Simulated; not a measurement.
# EuCuSF (P4/nmm): melt, quench and glass, part 3 of 3

Aim: pack the atoms of EuCuSF (P4/nmm) at random at 1.08 times the crystal's volume, melt them at 1870 K, quench, and relax to a glass.

DFT PBEsol, scalar-relativistic, plane waves, PAW. Earlier steps stand in the parts before.

## 13. Snapshots as a file

Extended XYZ, with forces in eV/Å:

```xyz
16
Lattice="6.460 0.000 0.000 0.000 6.460 0.000 0.000 0.000 6.460" Properties=species:S:1:pos:R:3:forces:R:3 pbc="T T T" time_fs=76.0 T=1208 dE=-0.0109
Cu    5.344    0.988    6.499    1.350    0.814    0.936
Cu    0.076    5.201    1.601    0.669    0.225    1.058
Cu    1.047    1.177    3.162   -1.464    0.659   -0.679
Cu    2.444   -0.146    1.703    0.124    0.958   -0.798
Eu    4.013    2.397    2.974   -0.903    1.164    0.251
Eu    1.849    2.077    6.283   -1.482   -1.522    1.803
Eu    4.679    4.614    5.673    2.214    1.542    1.371
Eu    1.901    5.293    3.887   -1.196   -1.174    1.970
F     4.292    3.730    1.197   -0.226   -0.327   -0.140
F     3.159    3.194    5.136   -0.264    0.251   -1.392
F     3.929    4.909    3.639    1.366   -0.843   -0.571
F     3.774    0.674    5.524   -2.421   -0.891   -0.884
S     5.968    2.284    4.764    1.436    0.193    0.190
S     4.846    0.224    2.113    0.947   -1.433   -1.819
S     0.649    5.999   -0.359    0.326   -0.121    0.163
S     1.350    3.218    2.389   -0.476    0.507   -1.459
16
Lattice="6.460 0.000 0.000 0.000 6.460 0.000 0.000 0.000 6.460" Properties=species:S:1:pos:R:3:forces:R:3 pbc="T T T" time_fs=154.0 T=1094 dE=-1.4006
Cu    5.168    1.044    6.453    0.626    0.327    1.068
Cu    0.127    5.401    1.631    0.957    0.345    1.106
Cu    0.894    1.219    3.116   -0.717    0.274   -0.456
Cu    2.620    0.067    1.905   -0.210    0.182   -0.499
Eu    3.984    2.620    2.916   -0.066   -0.494    1.429
Eu    2.061    2.042    6.380   -1.810   -3.250   -0.061
Eu    4.901    4.696    5.781    0.058   -0.282    0.044
Eu    1.985    5.110    4.000   -0.834    0.877   -0.718
F     3.759    3.171    0.819    1.506    1.098   -0.660
F     2.827    3.480    5.118    1.306    0.338   -1.542
F     4.191    4.813    3.520    0.214   -0.581    0.355
F     3.450    0.168    5.298   -0.017   -0.239   -0.103
S     5.969    2.097    4.780    0.806    0.913   -0.287
S     4.889    0.329    2.117    0.670   -0.905   -1.946
S     0.905    5.955   -0.335   -1.099   -0.050    0.591
S     1.264    3.228    2.013   -1.390    1.447    1.679
16
Lattice="6.460 0.000 0.000 0.000 6.460 0.000 0.000 0.000 6.460" Properties=species:S:1:pos:R:3:forces:R:3 pbc="T T T" time_fs=232.0 T=936 dE=-0.1720
Cu    5.196    0.731    6.372    0.946    2.289    0.760
Cu    0.542    5.781    1.849   -2.317    0.445   -0.041
Cu    0.984    1.221    3.033   -0.807    1.693    0.177
Cu    2.608   -0.085    1.889    0.395    0.557   -1.280
Eu    4.056    2.395    2.972    0.865    1.165   -0.645
Eu    1.895    1.755    6.314    1.224    1.081    0.823
Eu    5.116    4.724    5.877   -3.236   -2.159   -0.458
Eu    2.089    5.179    3.998    1.448   -1.257    2.345
F     3.765    3.735    0.928   -0.094   -0.857    0.209
F     3.187    3.174    4.826   -1.460   -0.552    1.483
F     4.274    4.643    3.531    0.598    0.140    0.497
F     3.293    0.138    5.382    1.285    0.211   -0.255
S     6.222    2.462    5.150   -1.130   -1.356   -1.514
S     4.644    0.063    2.014    2.536    0.147   -1.453
S     0.858    5.765   -0.294    0.528    1.202    0.270
S     0.994    3.701    2.318   -0.781   -2.749   -0.917
16
Lattice="6.460 0.000 0.000 0.000 6.460 0.000 0.000 0.000 6.460" Properties=species:S:1:pos:R:3:forces:R:3 pbc="T T T" time_fs=308.0 T=813 dE=-2.9364
Cu    5.388    0.984    6.405    0.157    0.334    0.789
Cu    0.355    6.003    1.974    0.570   -0.973   -0.657
Cu    0.859    1.271    3.289    0.336    0.748   -0.586
Cu    2.570   -0.354    1.667    0.672    0.501    0.314
Eu    4.124    2.456    2.842    0.027    0.099    0.825
Eu    1.985    1.842    6.429   -0.471   -0.228    0.554
Eu    4.992    4.505    5.997   -0.193   -0.082   -0.348
Eu    2.109    5.005    4.193    0.169    0.035   -1.664
F     3.524    3.658    1.006    0.105   -0.330   -0.390
F     2.991    3.114    4.959    0.595   -0.390   -0.311
F     4.223    4.649    3.541    0.564   -0.265    0.488
F     3.633    0.061    5.257   -0.437   -0.262    0.089
S     6.072    2.184    4.780    0.294    0.750    0.555
S     4.766    0.124    1.908   -0.827   -0.513   -1.371
S     0.834    5.847   -0.337   -0.958    0.816    1.238
S     0.906    3.469    2.074   -0.603   -0.240    0.477
16
Lattice="6.460 0.000 0.000 0.000 6.460 0.000 0.000 0.000 6.460" Properties=species:S:1:pos:R:3:forces:R:3 pbc="T T T" time_fs=384.0 T=677 dE=-2.8732
Cu    5.350    1.394    6.631    0.667   -0.043   -0.787
Cu    0.362    5.797    2.053    0.904    0.135   -0.758
Cu    0.998    1.315    3.180   -0.556    0.118   -0.167
Cu    2.759   -0.379    1.687   -2.496   -0.391    0.553
Eu    4.126    2.583    2.949    0.811   -1.262    0.053
Eu    1.947    1.762    6.652    0.034    0.504   -1.011
Eu    4.892    4.628    6.052   -0.484   -0.266   -0.279
Eu    2.050    4.933    4.244    0.328   -0.670   -0.705
F     3.272    3.833    1.136    0.783   -0.278   -0.500
F     3.023    2.926    4.957    0.058    0.295    0.151
F     4.426    4.664    3.683   -0.627    0.306    0.612
F     3.356    0.111    5.262    0.220   -0.262    0.127
S     6.242    2.518    4.778   -0.127   -0.628    1.085
S     4.716    0.055    1.798    1.866    1.348    0.154
S     0.624    6.015   -0.466   -0.684    0.577    0.943
S     0.817    3.347    2.093   -0.696    0.514    0.529
16
Lattice="6.460 0.000 0.000 0.000 6.460 0.000 0.000 0.000 6.460" Properties=species:S:1:pos:R:3:forces:R:3 pbc="T T T" time_fs=462.0 T=304 dE=-3.4720
Cu    5.455    1.371    6.507    0.500    0.163   -0.015
Cu    0.492    5.716    1.914   -1.038    0.852   -0.240
Cu    0.952    1.250    3.153   -0.469    0.256   -0.106
Cu    2.611   -0.145    1.745    1.076   -0.051    0.835
Eu    4.319    2.671    3.056    1.170   -1.263   -0.015
Eu    2.105    1.914    6.683   -0.764    0.173   -0.092
Eu    4.892    4.608    6.022   -0.155    0.721    0.952
Eu    2.011    4.921    4.231    0.275    0.116    0.182
F     3.535    3.748    1.245   -0.455   -0.185   -0.573
F     3.101    2.933    4.989    0.309    0.740   -0.298
F     4.430    4.798    3.822   -0.709    0.180   -0.021
F     3.410    0.179    5.487   -0.114   -0.446   -0.145
S     6.382    2.639    4.947    0.024   -0.977    0.011
S     4.797    0.281    1.821   -0.212   -0.090   -0.033
S     0.593    6.136   -0.418    0.214    0.223    0.230
S     0.633    3.547    2.283    0.347   -0.415   -0.671
```

## 14. Relaxing the quenched cell, volume free

Input file input.yaml:

```yaml
crystal:
  lattice:
    - [6.4602263924, 0.0, 0.0]
    - [0.0, 6.4602263924, 0.0]
    - [0.0, 0.0, 6.4602263924]
  atoms:
    - { symbol: Cu, position: [0.8443840249, 0.2121508211, 0.0071836343] }
    - { symbol: Cu, position: [0.0761107987, 0.884778063, 0.296251256] }
    - { symbol: Cu, position: [0.1473676343, 0.193503534, 0.4880718835] }
    - { symbol: Cu, position: [0.4041195679, 0.9775316375, 0.2700711169] }
    - { symbol: Eu, position: [0.6685034006, 0.4134070725, 0.4730250801], spin: 7.28 }
    - { symbol: Eu, position: [0.3258735791, 0.2962885491, 0.0345297264], spin: 7.28 }
    - { symbol: Eu, position: [0.7572414019, 0.713296305, 0.9321145643], spin: 7.28 }
    - { symbol: Eu, position: [0.3113431078, 0.7617076283, 0.6549894323], spin: 7.28 }
    - { symbol: F, position: [0.54718053, 0.5802044087, 0.1927544953] }
    - { symbol: F, position: [0.4800553905, 0.4539835232, 0.7723344907] }
    - { symbol: F, position: [0.6858008113, 0.7427342173, 0.5915430082] }
    - { symbol: F, position: [0.5278601479, 0.0277628186, 0.8493264814] }
    - { symbol: S, position: [0.9879329223, 0.4085381267, 0.7657404765] }
    - { symbol: S, position: [0.7426049906, 0.0434231109, 0.2818517095] }
    - { symbol: S, position: [0.0918154354, 0.9498522257, 0.9353234326] }
    - { symbol: S, position: [0.0979241917, 0.5490909548, 0.3534461433] }
basis:
  ecutwfc: 420
kpoints:
  mp_grid: { grid: [1, 1, 1] }
hamiltonian:
  xc: pbesol
scf:
  occupations: { method: gaussian, width: 0.05 }
  lower_state_search: "off"
output:
  forces: true
  stress: true
  eigenvalues: true
  populations: true
  hubbard: { sites: [{ species: Eu, l: f }] }
magnetization:
  spin_polarized: true
relax:
  adjacent_minimum: "off"
  f_tol: 0.05
  max_steps: 45
  cell: { stress_tol: 0.3, fix: [shape] }
```

Command:

```sh
dft run input.yaml --threads 8 --pin off --max-ram 14336MiB --backend cpu --events-out ev --progress --plain --runs-dir out
```

Output:

```text
Warning: RAYON_NUM_THREADS=8 ignored (pool sized by the plan → 8); use --threads N
Eu: projections on atomic orbitals take those of the free atom [Kr 4d10] 4f7 5s2 5p6 5d0 6s2, of charge +0.00 (hamiltonian.pseudopotentials.projection_atoms); the dataset's partial waves leave at most 1.0e-3 of an orbital's norm unspanned inside its sphere
Engine: dft, aarch64-unknown-linux-gnu
Pseudopotentials: kind: paw
Pseudopotential: Cu, paw, valence charge 19, recommended cutoff 420 eV (normal), Cu.paw
Pseudopotential: Eu, paw, valence charge 17, recommended cutoff 420 eV (normal), Eu.paw
Pseudopotential: F, paw, valence charge 7, recommended cutoff 420 eV (normal), F.paw
Pseudopotential: S, paw, valence charge 6, recommended cutoff 420 eV (normal), S.paw
Functional definition: PBEsol
  exchange = pbesol_x
  correlation = pbesol_c
Crystal: 16 atoms, lattice volume = 269.614 Å³
Basis set: ecut = 420 eV, 5257 PW (Γ), exchange–correlation on 90×90×90 points (8 copies of the dense FFT grid, shifted against one another)
Bands: 136, of which v1, the nominal top of the filled ones, is band 98 counted from 1 (97 counted from 0)
Symmetry: 1 space group operations
Space group: P1 (ITA 1), of the structure as read, at distance tolerance 6.5e-5 Å
Magnetic group: BNS 1.1 (UNI 1), of the structure as read, at distance tolerance 6.5e-5 Å
k-points: 1
Non-local potential: Cu, projectors of the file, l = 0: 3, l = 1: 2, l = 2: 3, l = 3: 1
Non-local potential: Eu, projectors of the file, l = 0: 3, l = 1: 2, l = 2: 2, l = 3: 3
Non-local potential: F, projectors of the file, l = 0: 2, l = 1: 2, l = 2: 1
Non-local potential: S, projectors of the file, l = 0: 2, l = 1: 2, l = 2: 2
PAW form: soft (Blöchl's): semilocal exchange-correlation on the pseudo side does not see the compensation charge
PAW frozen core: Cu, regenerated for the run's functional, and the local potential with it (the file was generated under x = pbe(κ = 0.804, μ = 0.2195149727645171), c = pbe(β = 0.06672455060314922))
PAW frozen core: Eu, regenerated for the run's functional, and the local potential with it (the file was generated under x = pbe(κ = 0.804, μ = 0.2195149727645171), c = pbe(β = 0.06672455060314922))
PAW frozen core: F, regenerated for the run's functional, and the local potential with it (the file was generated under x = pbe(κ = 0.804, μ = 0.2195149727645171), c = pbe(β = 0.06672455060314922))
PAW frozen core: S, regenerated for the run's functional, and the local potential with it (the file was generated under x = pbe(κ = 0.804, μ = 0.2195149727645171), c = pbe(β = 0.06672455060314922))
PAW one-centre angular grid: Cu, 590 points (default); XC on 64 Gauss nodes
PAW one-centre angular grid: Eu, 590 points (default); XC on 64 Gauss nodes
PAW one-centre angular grid: F, 110 points (default); XC on 64 Gauss nodes
PAW one-centre angular grid: S, 110 points (default); XC on 64 Gauss nodes
Initial density: superposition of atomic densities (chi_scale 0.1, normalization cell, long waves 93 % of neutral atoms (reshape's long-wave potential 1.93 eV rms, cloud 1.89 Å wide))
Starting moments: Σ|m| = 29.12 μB on 4 of 16 sites
Initial wavefunctions: pseudopotential atomic-orbital guess
Functional: x = pbesol(κ = 0.804, μ = 0.12345679012345678), c = pbesol(β = 0.046)
SCF iter   1: F=—  HF=-67788.071703 eV  |F-HF|=—  |Δ(HF+E_count)|=         —  Δρ=2.40e-1 (↑2.40e-1 ↓2.04e-1)  dr2=1.62e2  dr2_m=9.23e1  M=26.804 μB ∫|m|=28.868 μB  β_m=1.00  ethr=3.10e-3  ⟨swp⟩=5.5  Hψ=1002  notcnv=0  defer=9
preconditioner: auto → Kerker (q_TF=auto, 2.587 Å⁻¹)  [metal: Δε(μ)=0.063 eV  Ē_g=11.282 eV  σ=0.050 eV  W_gap=0.47  n_scr=80 (ndim 8)  ℏωp=28.2 eV  f_vac=0.006  D(μ)=31.18/eV (n_scr^D=460)]
spin=Collinear: Kerker preconditioning applied to the charge; magnetization (m = ρ↑ − ρ↓) channel mixes plain (no charge-response kernel on spin).
[... 76 lines left out ...]
Fermi energy:    9.628523 eV
--- Per-component energies (eV) ---
  E_band       = -2034.715199
  E_kinetic    = 3890.746813
  E_local      = -35364.586313  (includes V_loc(G=0)·N_el)
  E_nonlocal   = 3844.452822
  E_hartree    = 15301.280931
  E_xc         = -1773.479886
  E_vxc        = -2044.887803  (∫ρ·V_xc dr)
  E_paw        = -34752.446665  (= ΣΔE_a)
  E_vpaw       = -2963.013086  (= ΣTr[D̂ρ^β])
  E_aug_tail   = 0.009199  (compensation charges beyond the density's cutoff)
  E_ewald      = -18923.498157
  E_core_change = 3.589701  (= ΣΔE_core)
  E_smearing   = -0.041967  (= −TS)
  E_closure    = 0.000000  (closes the sum)
  Σ components = -67773.973522   (vs F -67773.973522, Δ=0.00e0)
--- Forces (eV/Å), atoms counted from 1 ---
  atom   1  Cu     0.00987794     0.00347291     0.01693213
  atom   2  Cu    -0.02308916     0.01279100     0.00122677
  atom   3  Cu    -0.02088115     0.01849599    -0.01437881
  atom   4  Cu    -0.00888809    -0.01570752    -0.00590979
  atom   5  Eu     0.00286702    -0.00410841    -0.00371399
  atom   6  Eu    -0.00819480    -0.00650329     0.02394303
  atom   7  Eu     0.01290170     0.02016445     0.01121485
  atom   8  Eu     0.00165616     0.00715361     0.00250530
  atom   9  F      0.00158538     0.00289200    -0.00560815
  atom  10  F      0.00493561     0.03230198    -0.00289363
  atom  11  F     -0.01842611    -0.00569718    -0.00422347
  atom  12  F     -0.00883875    -0.01277266     0.00311046
  atom  13  S      0.02314385     0.01572518     0.00993396
  atom  14  S      0.02243306    -0.02098157     0.00177689
  atom  15  S     -0.00883976    -0.01742048    -0.02741130
  atom  16  S      0.01769828    -0.02976186    -0.00648124
  max |Σ_I F_I| component: 5.88e-5 eV/Å
--- Stress (GPa, compression-positive) ---
        0.174794      -0.178588      -0.937941
       -0.178588       1.491905       1.333032
       -0.937941       1.333032      -0.635748
  P = ⅓ Tr σ = 0.3437 GPa (3.437 kbar)
--- Band table (eV) ---
[... 2 lines left out ...]
End of that report.
Error: variable-cell relaxation did not converge after 46 `relax_step` rows, as none of its last 1 fresh-basis SCF(s) at a relaxed cell met both thresholds with a finite energy. The last misses `relax.cell.stress_tol`: largest allowed force component 3.23e-2 eV/Å (`relax.f_tol` 5.00e-2 eV/Å), stress off the target on the free part of the cell 3.44e-1 GPa (`relax.cell.stress_tol` 3.00e-1 GPa), F+E_penalty+E_count -67773.97352206 eV. The closest is row 46, whose structure comes with this error. Larger ratio of force or stress to its threshold at each such SCF whose figures are numbers: 1.146. The dense FFT grid had 45×45×45 points at the cell where the steps before the first such SCF started and at every such SCF. After the last such SCF `relax.max_steps` ran out. If the threshold ratios fall while the rows' cell is stable, continue in a new run from this error's structure with a larger `relax.max_steps`. Ratios that fall only as the cell collapses won't converge, and for ratios that don't fall see `relax.cell`. Where this run's directory can be resumed (`checkpoint.write`), a resume goes on for up to `relax.max_steps` more
  cell:  # Å, volume = 297.3669 Å³
    - [6.674686734926681, -1.6511956194839768e-111, 2.474161492456443e-111]
    - [-1.6511956194839768e-111, 6.674686734926681, 1.0497043592993374e-112]
    - [2.474161492456443e-111, 1.0497043592993374e-112, 6.674686734926681]
  atoms:
    - { symbol: Cu, position: [0.9254336471088292, 0.16031545419816845, 0.03654936372305122] }
    - { symbol: Cu, position: [0.043339180456207764, 1.0278747647025155, 0.3615791729846986] }
    - { symbol: Cu, position: [0.11096604862953105, 0.3792990551842325, 0.27296950506537454] }
    - { symbol: Cu, position: [0.37596738489556597, 1.1408292062781278, 0.38616140639736823] }
    - { symbol: Eu, position: [0.8096384012541701, 0.353698247401254, 0.5883112385512879] }
    - { symbol: Eu, position: [0.3845925261779654, 0.19275649724926022, -0.03661417164381345] }
    - { symbol: Eu, position: [0.7745963719915232, 0.7381074631448722, 1.0148501151937668] }
    - { symbol: Eu, position: [0.31550726754886793, 0.6778717509490132, 0.6701760034175805] }
    - { symbol: F, position: [0.5564161315769716, 0.4781571830047946, 0.04053691260907505] }
    - { symbol: F, position: [0.46072733078800976, 0.3298451060360472, 0.6489662603013385] }
    - { symbol: F, position: [0.6694881863158864, 0.6593383080277321, 0.6725621813177083] }
    - { symbol: F, position: [0.463149577734407, -0.13120329291507657, 0.9185998522087324] }
    - { symbol: S, position: [1.0633043048566377, 0.45059435731611164, 0.917678769568614] }
    - { symbol: S, position: [0.685920384792853, 0.07122076938950196, 0.2865122017230072] }
    - { symbol: S, position: [0.020766826612385863, 0.9990788178226785, 0.7518123520954098] }
    - { symbol: S, position: [0.03630436416018806, 0.6804693086107672, 0.3679057677868019] }
```

Run time: 2.9 min. Hardware: 8 threads of Arm Neoverse V1, shared host; peak memory 0.63 GiB.

Relaxation path, one in 2:

| step | energy from step 1 (eV/cell) | largest force component (eV/Å) | pressure (GPa) | volume (Å³) |
| --- | --- | --- | --- | --- |
| 1 | 0.0000 | 1.2616 | 5.06 | 269.61 |
| 3 | -1.1564 | 0.6440 | -0.51 | 291.19 |
| 5 | -1.5501 | 0.1918 | 0.03 | 292.19 |
| 7x | -1.5342 | 0.3892 | -0.05 | 294.82 |
| 9 | -1.6045 | 0.1129 | 0.02 | 294.70 |
| 11 | -1.6747 | 0.4076 | -0.05 | 297.48 |
| 13 | -1.7704 | 0.2668 | 0.10 | 300.77 |
| 15 | -1.8071 | 0.1358 | 0.02 | 300.36 |
| 17 | -1.8284 | 0.1021 | -0.02 | 299.30 |
| 19 | -1.8680 | 0.1010 | -0.10 | 298.64 |
| 21 | -1.9875 | 0.2128 | -0.26 | 296.40 |
| 23 | -2.1379 | 0.2283 | 0.42 | 291.96 |
| 25x | -2.1564 | 0.3360 | -0.13 | 293.15 |
| 27x | -2.1827 | 0.0974 | -0.04 | 292.97 |
| 29 | -2.1927 | 0.0550 | 0.03 | 292.89 |
| 31 | -2.2171 | 0.1039 | 0.11 | 292.71 |
| 33 | -2.3194 | 0.2081 | 0.10 | 294.38 |
| 35 | -2.3962 | 0.1475 | 0.03 | 297.68 |
| 37 | -2.4060 | 0.1472 | 0.07 | 297.60 |
| 39 | -2.4431 | 0.0863 | -0.01 | 298.28 |
| 41x | -2.4081 | 0.2357 | -0.50 | 299.38 |
| 43 | -2.4653 | 0.0972 | -0.07 | 298.07 |
| 45 | -2.4711 | 0.0334 | -0.01 | 297.37 |
| 46 | -2.5350 | 0.0323 | 0.34 | 297.37 |

Step 1 is the start. Step 46 repeats the geometry before on a plane-wave basis chosen anew for that cell, so the energy can jump there without any move; the table keeps such jumps. 6 steps were tried and not accepted (7, 14, 25, 27, 36, 41; marked x where the table lists them). After 46 steps the program gave up without meeting its thresholds.

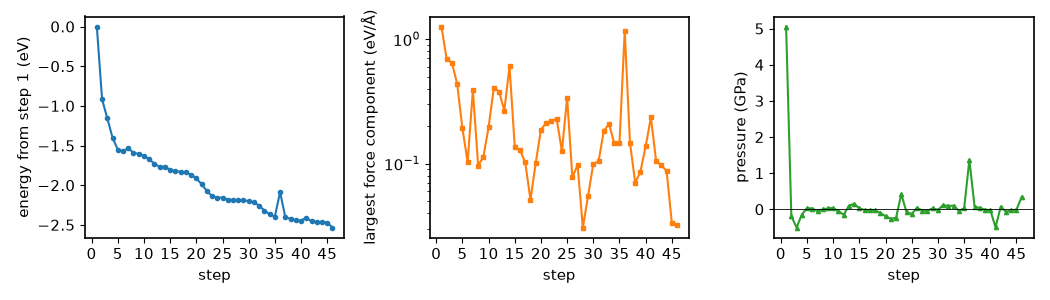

How energy and force, and the pressure, went from step to step.

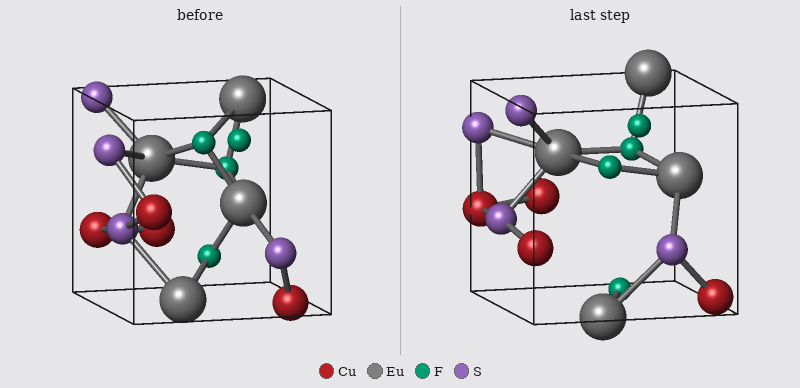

Before and after, at one scale. Each atom of the cell is drawn once.

| input's cell | before | last step | change |
| --- | --- | --- | --- |
| a (Å) | 6.460 | 6.675 | +3.3 % |
| b (Å) | 6.460 | 6.675 | +3.3 % |
| c (Å) | 6.460 | 6.675 | +3.3 % |
| volume (Å³/atom) | 16.85 | 18.59 | +10.3 % |

Largest move: Cu3, 1.91 Å, apart from the change of the cell.

## 15. Results

What follows sums up all 3 parts.

```
                                quantity                                     value
                          liquid: length                         240 steps of 2 fs
liquid: temperature, first and last step                           1753 and 2265 K
        liquid: temperature, second half          mean 1882 K, from 1365 to 2479 K
   liquid: potential energy, second half  +147 meV/atom from this run's first step
                          quench: length                         231 steps of 2 fs
quench: temperature, first and last step                            1753 and 304 K
        quench: temperature, second half            mean 775 K, from 304 to 1624 K
   quench: potential energy, second half  -169 meV/atom from this run's first step
```

**Reading.** Liquid: Against a set 1870 K the second half averages 1882 K with a spread of 263 K (in equilibrium 16 atoms would scatter by about 382 K, over a far longer run). Over the second half Cu atoms stand 0.7 Å (root mean square) from where they began, and the farthest move is 1.4 Å. No element travels much more than 1 Å, so the liquid hasn't yet diffused. Quench: Under a schedule from 1870 to 300 K over 462 fs, the atoms average 556 K over the last tenth of the run. Such a rate, of order 10^16 K/s, is far beyond any furnace or quench, and the atoms lag the set-point. Over the second half S atoms stand 0.7 Å (root mean square) from where they began, and the farthest move is 1.2 Å. The final relaxation didn't converge, so no glass was obtained. The runs last under a picosecond at the zone centre alone, so the structures keep a memory of the random packing. No Hubbard term acts on the 4f shell of Eu, so its valence, moment and levels hold for this functional alone. The electronic state reached may lie above the lowest one, which would shift these energies. Spin–orbit coupling is left out.
